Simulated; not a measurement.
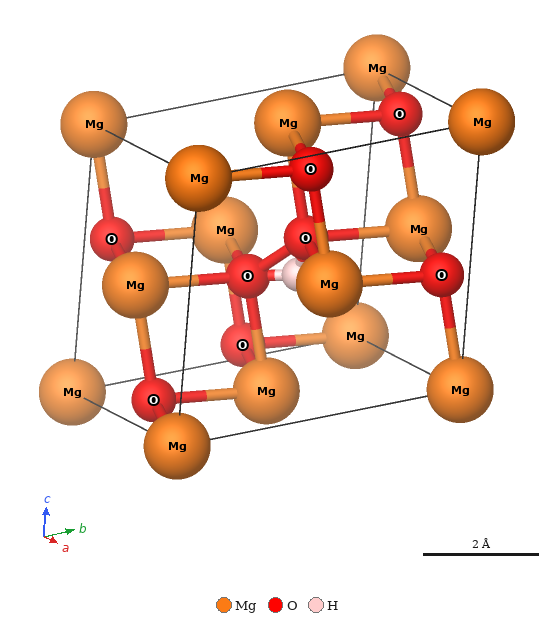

Fig. 1: The input geometry (ball-and-stick view of the cell of the calculation, seen slightly off an axis). An atom can appear more than once, as a periodic image.

## Mg4HO8 (charge +1): single-point calculation

Mg4HO8 (defect cell, 13 atoms in the cell, total charge +1), computed with DFT PBE, scalar-relativistic, plane waves, PAW, PAW set soft_1, no spin polarisation.

The structure derives from a Materials Project entry. Figures and captions count atoms from 1; the log counts them from 0 in places.

**Input**
```yaml
crystal:
  lattice:
    - [-3.2061686422, -1.8510823286, 3.4867686335]
    - [3.2061686422, -1.8510823286, 3.4867686335]
    - [0.0, 3.7021646573, 3.4867686335]
  atoms:
    - { symbol: Mg, position: [0.5, 0.5, 0.0] }
    - { symbol: Mg, position: [0.0, 0.0, 0.0] }
    - { symbol: Mg, position: [0.0, 0.5, 0.5] }
    - { symbol: Mg, position: [0.5, 0.0, 0.5] }
    - { symbol: O, position: [0.4288833844, 0.4288833844, 0.4288833844] }
    - { symbol: O, position: [0.9288833844, 0.9288833844, 0.4288833844] }
    - { symbol: O, position: [0.9288833844, 0.4288833844, 0.9288833844] }
    - { symbol: O, position: [0.4288833844, 0.9288833844, 0.9288833844] }
    - { symbol: O, position: [0.5711166156, 0.5711166156, 0.5711166156] }
    - { symbol: O, position: [0.0711166156, 0.0711166156, 0.5711166156] }
    - { symbol: O, position: [0.0711166156, 0.5711166156, 0.0711166156] }
    - { symbol: O, position: [0.5711166156, 0.0711166156, 0.0711166156] }
    - { symbol: H, position: [0.5000094114, 0.5833427447, 0.416676078] }
total_charge: 1
basis:
  ecutwfc: 420
kpoints:
  mp_grid: { grid: [6, 6, 6] }
hamiltonian:
  xc: pbe
  pseudopotentials: { kind: paw, paw: { folder: soft_1 } }
scf:
  occupations: { method: gaussian, width: 0.05 }
output:
  forces: true
  stress: true
  eigenvalues: true
  write_density: true
  write_potential: true
  elf: true
  volumetric_format: npy
```

Run as:
```bash
dft run input.yaml --threads 4 --pin off --max-ram 8192MiB --backend cpu --events-out ev --progress --plain --runs-dir out
```

**The program's output**
```
Warning: at least one further symmetry operation maps every atom of the structure, as the run holds it, onto an atom to within 3.01e-5 (fractional), and is not used: no operation is sought that the atoms, as the run holds them, miss by more than 2.00e-5, twice crystal.symmetry.tolerance (1.0e-5). The run uses 1 unitary operations. The run imposes no operation that its atoms and lattice do not hold. Figures that only the operations left out would make equal are not made equal, and some can differ by far more than the structure misses those operations by: interpolated phonon frequencies and what the tetrahedron methods give by atom among them (crystal.symmetry.tolerance lists what is known). If the more symmetric structure is meant (of a frozen-density pass: in the run whose state it reads), write the positions to more decimals or symmetrise them. If the atoms are displaced on purpose, the operation is rightly left out
Engine: dft, aarch64-unknown-linux-gnu
Pseudopotentials: kind: paw
Pseudopotential: Mg, paw, valence charge 10, recommended cutoff 420 eV (normal), [file]
Pseudopotential: O, paw, valence charge 6, recommended cutoff 420 eV (normal), [file]
Pseudopotential: H, paw, valence charge 1, recommended cutoff 420 eV (normal), [file]
Functional definition: PBE
  parameter kappa = 0.804
  parameter beta = 0.06672455060314922
  exchange = pbe_x(kappa = kappa, mu = beta*pi^2/3)
  correlation = pbe_c(beta = beta)
Crystal: 13 atoms, lattice volume = 124.161 Å³
Basis set: ecut = 420 eV, 2471 PW (Γ), exchange–correlation on 72×72×72 points (8 copies of the dense FFT grid, shifted against one another)
Bands: 57, of which v1, the nominal top of the filled ones, is band 44 counted from 1 (43 counted from 0)
Symmetry: 1 space group operations
Space group: P1 (ITA 1), of the structure as read, at distance tolerance 5.0e-5 Å
k-points: 112 of 216 (time reversal used)
Non-local potential: Mg, projectors of the file, l = 0: 3, l = 1: 2, l = 2: 1
Non-local potential: O, projectors of the file, l = 0: 2, l = 1: 2, l = 2: 1
Non-local potential: H, projectors of the file, l = 0: 2, l = 1: 1
PAW form: soft (Blöchl's): semilocal exchange-correlation on the pseudo side does not see the compensation charge
PAW one-centre angular grid: Mg, 110 points (default); XC on 64 Gauss nodes
PAW one-centre angular grid: O, 110 points (default); XC on 64 Gauss nodes
PAW one-centre angular grid: H, 110 points (default); XC on 64 Gauss nodes
Initial density: superposition of atomic densities (chi_scale 0.1, normalization cell, long waves kept (reshape's long-wave potential 0.01 eV rms))
Initial wavefunctions: pseudopotential atomic-orbital guess
Functional: x = pbe(κ = 0.804, μ = 0.2195149727645171), c = pbe(β = 0.06672455060314922)
SCF iter   1: F=—  HF=-12258.746457 eV  |F-HF|=—  |Δ(HF+E_count)|=         —  Δρ=1.48e-1  dr2=1.59e1  ethr=3.10e-3  ⟨swp⟩=6.0  Hψ=26528  notcnv=0  defer=94
preconditioner: auto → Resta (q_TF=auto, 2.576 Å⁻¹)  ε∞=3.7  [insulator: Δε(μ)=1.564 eV  Ē_g=14.913 eV  σ=0.050 eV  W_gap=1.00  n_scr=32 (ndim 8)  ℏωp=24.5 eV  f_vac=0.000  D(μ)=0.00/eV (n_scr^D=0)  ε∞_Penn≈3.7]
SCF iter   2: F=—  HF=-12254.267904 eV  |F-HF|=—  |Δ(HF+E_count)|=    4.48e0  Δρ=7.35e-2  dr2=4.49e0  ethr=3.10e-3  ⟨swp⟩=2.7  Hψ=12661  notcnv=0  defer=901
SCF iter   3: F=—  HF=-12252.964329 eV  |F-HF|=—  |Δ(HF+E_count)|=    1.30e0  Δρ=1.01e-2  dr2=1.68e-1  ethr=3.10e-3  ⟨swp⟩=3.0  Hψ=10950  notcnv=0  defer=901
SCF iter   4: F=—  HF=-12252.960221 eV  |F-HF|=—  |Δ(HF+E_count)|=   4.11e-3  Δρ=2.94e-3  dr2=1.11e-2  ethr=1.91e-4  ⟨swp⟩=2.2  Hψ=10593  notcnv=0  defer=929
SCF iter   5: F=—  HF=-12252.966323 eV  |F-HF|=—  |Δ(HF+E_count)|=   6.10e-3  Δρ=7.13e-4  dr2=4.79e-4  ethr=1.26e-5  ⟨swp⟩=2.0  Hψ=10216  notcnv=0  defer=929
SCF iter   6: F=—  HF=-12252.966946 eV  |F-HF|=—  |Δ(HF+E_count)|=   6.23e-4  Δρ=1.35e-4  dr2=2.49e-5  ethr=5.44e-7  ⟨swp⟩=2.0  Hψ=10035  notcnv=0  defer=929
SCF iter   7: F=—  HF=-12252.968214 eV  |F-HF|=—  |Δ(HF+E_count)|=   1.27e-3  Δρ=4.50e-5  dr2=1.68e-6  ethr=2.83e-8  ⟨swp⟩=3.0  Hψ=11245  notcnv=0  defer=929
SCF iter   8: F=—  HF=-12252.968214 eV  |F-HF|=—  |Δ(HF+E_count)|=   2.13e-7  Δρ=1.20e-5  dr2=1.60e-7  ethr=1.91e-9  ⟨swp⟩=2.4  Hψ=9752  notcnv=0  defer=929
SCF iter   9: F=-12252.968214 eV  HF=-12252.968214 eV  |F-HF|=2.79e-9  |Δ(HF+E_count)|=   1.31e-7  Δρ=3.09e-6  dr2=9.27e-9  ethr=1.14e-10  ⟨swp⟩=16.3  Hψ=51449  notcnv=0
SCF 1 converged in 9 iterations: F = -12252.968214 eV  dr2 = 9.27e-9
  greatest PAW one-centre occupation: 1.000 electrons in one spin orbital (limit 2), on the Mg atom at site 2 (counted from 0), in its partial waves of l = 0
```

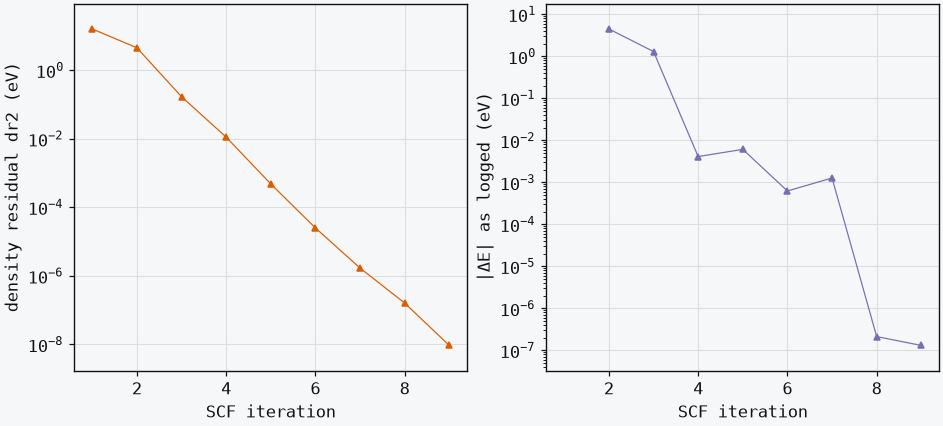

Fig. 2: Convergence of the self-consistent field: density residual dr2 and size of the energy change against the SCF iteration. The residual falls at every step.

```
SCF converged after 9 iterations
Free energy (F): -12252.968214 eV
Harris-Foulkes:  -12252.968214 eV  (|F-HF|=2.79e-9)
Internal energy: -12252.968214 eV  (E = F + TS)
E sigma→0 (E₀):  -12252.968214 eV
Fermi energy:    7.071061 eV
--- Per-component energies (eV) ---
  E_band       = -1430.955999
  E_kinetic    = 1645.183015
  E_local      = -8964.214925  (includes V_loc(G=0)·N_el)
  E_nonlocal   = 1200.443713
  E_hartree    = 3038.871351
  E_xc         = -683.534005
  E_vxc        = -873.469380  (∫ρ·V_xc dr)
  E_paw        = -2502.889603  (= ΣΔE_a)
  E_vpaw       = -516.641662  (= ΣTr[D̂ρ^β])
  E_aug_tail   = 0.004446  (compensation charges beyond the density's cutoff)
  E_ewald      = -5986.832207
  E_smearing   = -0.000000  (= −TS)
  E_closure    = -0.000000  (closes the sum)
  E_deformation_potential = 14.429620  (in the stress; not in F)
  Σ components = -12252.968214   (vs F -12252.968214, Δ=0.00e0)
--- Forces (eV/Å), atoms counted from 1 ---
  atom   1  Mg    -0.13115583    -0.41938154    -0.53749937
  atom   2  Mg     0.03357823    -0.05817595     0.00002798
  atom   3  Mg    -0.10312690     0.17833579     0.00011614
  atom   4  Mg     0.42914572    -0.09621399     0.53786864
  atom   5  O     -3.29515902     5.91866714   -12.35232646
  atom   6  O     -0.04181378     0.05048146     0.08036790
  atom   7  O      0.03281380     0.04395718     0.19557120
  atom   8  O     -0.09227560     0.07774731     0.13521032
  atom   9  O     -3.48073198     5.81734585    12.35669228
  atom  10  O     -0.05449262    -0.00642033    -0.19563009
  atom  11  O     -0.02279542     0.06147159    -0.08041896
  atom  12  O     -0.02122321     0.11882471    -0.13524587
  atom  13  H      6.74723701   -11.68663958    -0.00473279
  max |Σ_I F_I| component: 9.16e-7 eV/Å
--- Stress (GPa, compression-positive) ---
        9.358546      -3.660760       0.837261
       -3.660760      13.585075       0.486849
        0.837261       0.486851      29.940953
  P = ⅓ Tr σ = 17.6282 GPa (176.282 kbar)
--- Band table (eV; the first three rows and the last of 112) ---
  k-point 0: bands = ["-67.0549", "-67.0537", "-66.8767", "-66.1890", "-33.9037", "-33.8928", "-33.7910", "-33.7810", "-33.7807", "-33.7732", "-33.7032", "-33.6124", "-33.6101", "-32.9603", "-32.9520", "-32.9517", "-20.2722", "-14.2648", "-13.8271", "-13.7864", "-10.8052", "-8.3947", "-8.3595", "-7.8346", "-3.9489", "-1.2856", "-0.3105", "-0.0698", "0.7522", "0.7840", "1.5609", "2.0151", "2.1070", "2.5119", "2.9480", "3.2825", "3.3024", "3.5027", "4.6336", "5.4209", "5.5570", "6.4549", "6.4557", "6.7208", "7.6930", "10.4470", "10.4473", "11.0760", "11.5250", "14.2839", "14.3716", "14.6296", "17.2049", "17.4735", "17.9279", "18.5340", "18.8274"]
  k-point 1: bands = ["-67.0548", "-67.0538", "-66.8767", "-66.1890", "-33.9030", "-33.8936", "-33.7902", "-33.7813", "-33.7804", "-33.7740", "-33.7033", "-33.6125", "-33.6101", "-32.9603", "-32.9521", "-32.9517", "-20.2690", "-14.2383", "-13.8337", "-13.7988", "-10.8099", "-8.4018", "-8.3466", "-7.8875", "-3.9177", "-1.2709", "-0.3575", "-0.0424", "0.7149", "0.8850", "1.6536", "2.0392", "2.1273", "2.4707", "2.9367", "3.1441", "3.2175", "3.5347", "4.6823", "5.3827", "5.6007", "6.3310", "6.4473", "6.6404", "7.7595", "10.4771", "10.5040", "11.0727", "11.7798", "14.4147", "14.5577", "14.8105", "17.0485", "17.3319", "17.7643", "18.3584", "18.5881"]
  k-point 2: bands = ["-67.0546", "-67.0540", "-66.8767", "-66.1890", "-33.9010", "-33.8955", "-33.7879", "-33.7825", "-33.7795", "-33.7760", "-33.7036", "-33.6127", "-33.6102", "-32.9604", "-32.9522", "-32.9519", "-20.2627", "-14.1725", "-13.8840", "-13.7993", "-10.8195", "-8.4217", "-8.2929", "-8.0144", "-3.8569", "-1.2390", "-0.4333", "0.0568", "0.5695", "1.0860", "1.8717", "2.0650", "2.1615", "2.5008", "2.7945", "2.8906", "3.1133", "3.5430", "4.7673", "5.3039", "5.7430", "6.0746", "6.4034", "6.4790", "7.8770", "10.5372", "10.6499", "11.0145", "12.4704", "14.1900", "15.1851", "15.4185", "16.7636", "16.9913", "17.4527", "18.0755", "18.2759"]
  k-point 111: bands = ["-67.0548", "-67.0538", "-66.8767", "-66.1890", "-33.9063", "-33.8915", "-33.7921", "-33.7811", "-33.7809", "-33.7728", "-33.7037", "-33.6126", "-33.6103", "-32.9606", "-32.9522", "-32.9519", "-20.2369", "-13.9500", "-13.8865", "-13.8831", "-11.0093", "-8.8362", "-8.0114", "-7.9799", "-3.8338", "-1.3354", "-0.6546", "0.2157", "0.2265", "0.8979", "1.6041", "1.8815", "2.1121", "3.1104", "3.1294", "3.1474", "3.1896", "3.7951", "5.5961", "5.6936", "5.6980", "5.7422", "6.6160", "6.6542", "7.4213", "9.9427", "11.0795", "11.0905", "11.4757", "15.0216", "15.2169", "15.3939", "15.9208", "16.3589", "16.6165", "17.3009", "18.8049"]
```

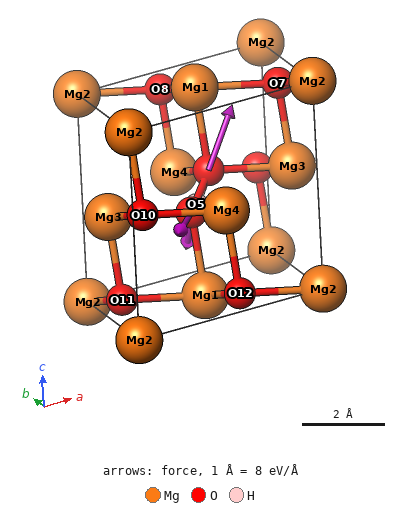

Fig. 3: Forces on the atoms as pink arrows (ball-and-stick view of the cell of the calculation, seen slightly off an axis; atoms are numbered from 1 in the order of the input); the smallest are left out. The largest act on O9 (14.09 eV/Å); O5 (14.09 eV/Å); H13 (13.49 eV/Å). The geometry is not a stationary point of this energy.

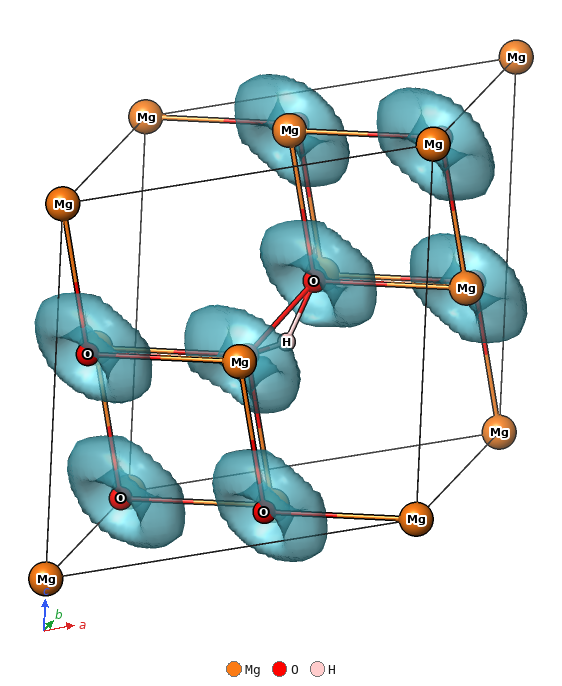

Fig. 4: Isosurface of the electron localisation function at 0.8 (cyan), seen slightly off an axis. Only the valence region is drawn (cores and ρ < 0.01 e/Å³ removed). Sticks mark near contacts. The outline is the calculation cell. Along the contacts the grid gives the following. O–H (0.92 Å): the ELF climbs to about 0.75 towards the hydrogen, as it does in any bond to H. O–O (1.49 Å): the ELF is about 0.55 at the midpoint. The fields are those of the smooth PAW valence density.

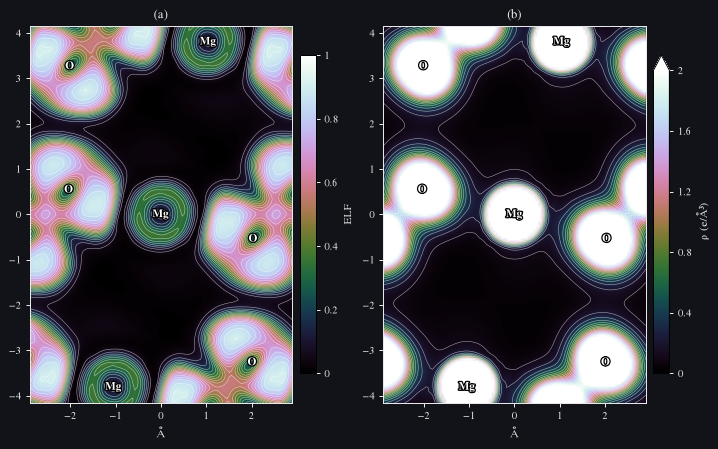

Fig. 5: (a) electron localisation function; (b) valence charge density (pseudo) on the (011̄) plane of the calculation cell. Atoms in the plane: Mg and O. Mg–O (2.10 Å): ρ at the midpoint is about 0.33 e/Å³; the ELF is about 0.40 at the midpoint. Away from the nuclei the density in this plane falls to 0.02 e/Å³ at its lowest.

**Results in brief**

| quantity | value |
| --- | --- |
| outcome | converged |
| electrons treated | 88 |
| free energy | −12252.9682 eV |
| Fermi energy | 7.071 eV |
| gap on the k-point mesh | 0.70 eV |
| pressure | 17.63 GPa |
| largest force (length of the vector) | 14.094 eV/Å |
| hardware | 4 threads of Arm Neoverse N1, 98 GiB of memory available, shared host |
| wall time | 54 s (CPU time 3.5 min) |
| peak memory | 0.8 GiB |

The cell is charged and computed with a neutralising background, so its energy and pressure depend on the cell and aren't those of a real crystal.
